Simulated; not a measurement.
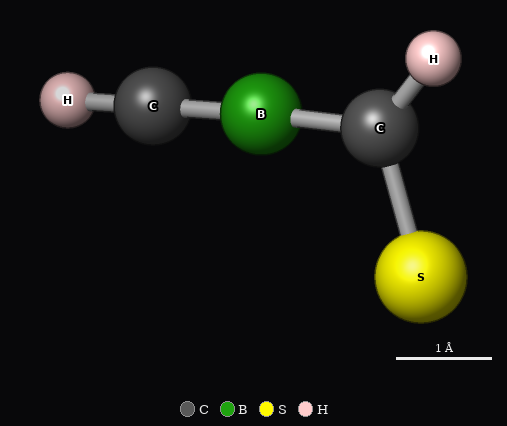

The structure as given in the input (ball-and-stick view, seen at a tilt).

Run report: C$_{2}$H$_{2}$BS, single-point calculation

C$_{2}$H$_{2}$BS, multiplicity 2, computed with UKS B3LYP-D4/def2-TZVPP.

The geometry comes from this level: PBE0-D4/def2-TZVP.

### Input file
```yaml
crystal:
  periodic: [false, false, false]
  atoms:
    - {symbol: C, position_ang: [0.088899, 1.147769, 0.469120]}
    - {symbol: B, position_ang: [0.186111, -0.090569, -0.080512]}
    - {symbol: C, position_ang: [0.327673, -1.456498, -0.635042]}
    - {symbol: S, position_ang: [1.312864, -2.256428, 0.390133]}
    - {symbol: H, position_ang: [-0.101988, -1.903353, -1.528433]}
    - {symbol: H, position_ang: [0.014811, 2.121597, 0.904717]}
basis:
  gaussian: {orbitals: def2-TZVPP}
magnetization: {spin_polarized: true, initial_magnetization: 1}
hamiltonian: {xc: {name: B3LYP}, dispersion: d4}
```

Command:
```bash
dft run in.yaml --threads 2 --pin off --events-out ev --progress --plain --max-ram 4352MiB
```

### Log
```
Functional definition: B3LYP
  name "B3LYP"
  cite "Stephens, Devlin, Chabalowski & Frisch, J. Phys. Chem. 98, 11623 (1994) doi:10.1021/j100096a001"
  cite "Becke, Phys. Rev. A 38, 3098 (1988) doi:10.1103/PhysRevA.38.3098"
  cite "Lee, Yang & Parr, Phys. Rev. B 37, 785 (1988) doi:10.1103/PhysRevB.37.785"
  cite "Vosko, Wilk & Nusair, Can. J. Phys. 58, 1200 (1980) doi:10.1139/p80-159"
  parameter a0 = 0.2
  parameter ax = 0.72
  parameter ac = 0.81
  exchange = (1 - a0 - ax)*slater_x + ax*b88_x + a0*exact_x
  correlation = (1 - ac)*vwn_rpa_c + ac*lyp_c
943 factors; their error is unknown
mean field evaluation 1: about -13592.8198 eV, gradient 6.1e1 eV
mean field evaluation 2: about -13379.1914 eV, gradient 1.5e2 eV
mean field evaluation 4: about -13600.8668 eV, gradient 4.5e1 eV
mean field evaluation 8: about -13616.1775 eV, gradient 1.1e0 eV
mean field evaluation 16: about -13616.1985 eV, gradient 2.7e-2 eV
mean field evaluation 32: about -13616.1109 eV, gradient 7.2e-1 eV
mean field -13616.19854470 eV, -500.3860671268 hartree, gradient 2.0e-5 eV, S^2 0.774992; 6 other end points of the search recorded, 0 dependent functions left out
reference -13616.19877400 eV, -500.3860755535 hartree; 18, 17 occupied and 145, 146 virtual orbitals, 943 factors
Total energy: -13616.40939397 eV, -500.3938156946 hartree
```

### Results in brief

```tsv
quantity	value
outcome	converged
total energy	−13616.4094 eV
mean-field energy	−13616.1988 eV
dispersion energy	−0.2106 eV
⟨S²⟩	0.775
SCF solution under orbital rotations	stable
hardware	2 threads of Arm Neoverse V1, 23 GiB of memory available, shared host
wall time	9 s (CPU time 17 s)
peak memory	0.38 GiB
```
